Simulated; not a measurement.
C$_{2}$H$_{4}$Se: single-point calculation

System: C$_{2}$H$_{4}$Se, SMILES C#C.[SeH2].
Method: RHF-CCSD(T), frozen core/def2-TZVPPD.

The geometry: rigid move from PBE0-D4/def2-TZVP.

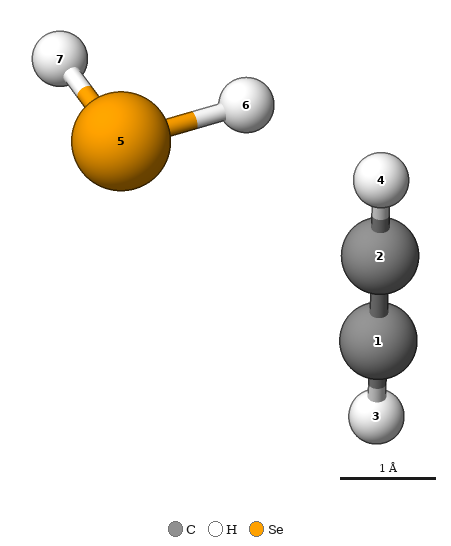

Fig. 1: The structure as given in the input (ball-and-stick view, seen at a tilt; atoms are numbered from 1 in the order of the input).

Summary

```csv
quantity,value
outcome,converged
total energy,−67443.6833 eV
mean-field energy,−67425.9339 eV
CCSD correlation,−17.0286 eV
(T) correction,−0.7208 eV
T1 diagnostic,0.010
SCF solution under orbital rotations,stable
hardware,"4 threads of Arm Neoverse V2, 23 GiB of memory available, shared host"
wall time,40 s (CPU time 2.6 min)
peak memory,2.4 GiB
```

The input
```yaml
crystal:
  periodic: [false, false, false]
  atoms:
    - {symbol: C, position_ang: [-0.412477, -0.755458, -1.522439]}
    - {symbol: C, position_ang: [0.304097, 0.185395, -1.710762]}
    - {symbol: H, position_ang: [-1.046240, -1.594301, -1.352196]}
    - {symbol: H, position_ang: [0.944759, 1.020169, -1.875083]}
    - {symbol: Se, position_ang: [0.530011, 0.006520, 2.020199]}
    - {symbol: H, position_ang: [-0.623123, 0.784442, 1.560194]}
    - {symbol: H, position_ang: [0.319981, 0.446426, 3.406672]}
basis:
  gaussian: {orbitals: "def2-TZVPPD.json"}
correlation: {method: ccsd_t}
```

Launched with:
```bash
dft run in.yaml --threads 4 --pin off --events-out ev --progress --plain --max-ram 9574MiB
```

Log
```
Functional definition: HF
  name "HF"
  cite "Fock, Z. Phys. 61, 126 (1930) doi:10.1007/BF01340294"
  parent pbe
  exchange = exact_x
  correlation = 0
1164 factors; integrals over basis functions are off by at most 1.2e-3 eV
mean field evaluation 1: about -67423.8334 eV, gradient 2.6e1 eV
mean field evaluation 2: about -67423.9722 eV, gradient 2.5e1 eV
mean field evaluation 4: about -67425.9102 eV, gradient 2.3e0 eV
mean field evaluation 8: about -67425.9339 eV, gradient 1.3e-4 eV
mean field evaluation 16: about -67425.7793 eV, gradient 2.3e0 eV
mean field -67425.93385392 eV, -2477.8573661920 hartree, gradient 1.6e-6 eV, S^2 0.000000; 0 other end points of the search recorded, 0 dependent functions left out
11 core orbitals not correlated: weight in the atoms' cores, before any rotation towards them, 1.000 or more for the frozen orbitals, at most 0.000 for the correlated occupied ones
reference -67425.93385392 eV, -2477.8573661920 hartree; 14, 14 occupied and 174, 174 virtual orbitals, 1164 factors
second order -16.34035564 eV of doubles, -0.00000000 eV of singles
cycle   1  -16.46615254 eV  change   -1.3e-1 eV  update   9.0e-2
cycle   2  -16.95262418 eV  change   -4.9e-1 eV  update   2.8e-2
cycle   3  -17.02412231 eV  change   -7.1e-2 eV  update   1.2e-2
cycle   4  -17.02597843 eV  change   -1.9e-3 eV  update   3.6e-3
cycle   5  -17.02830142 eV  change   -2.3e-3 eV  update   1.0e-3
cycle   6  -17.02845777 eV  change   -1.6e-4 eV  update   3.0e-4
cycle   7  -17.02856297 eV  change   -1.1e-4 eV  update   8.3e-5
cycle   8  -17.02863130 eV  change   -6.8e-5 eV  update   2.8e-5
cycle   9  -17.02863931 eV  change   -8.0e-6 eV  update   7.9e-6
perturbative correction -0.72083315 eV, -0.0264901298 hartree
Total energy: -67443.68332638 eV, -2478.5096472740 hartree
```
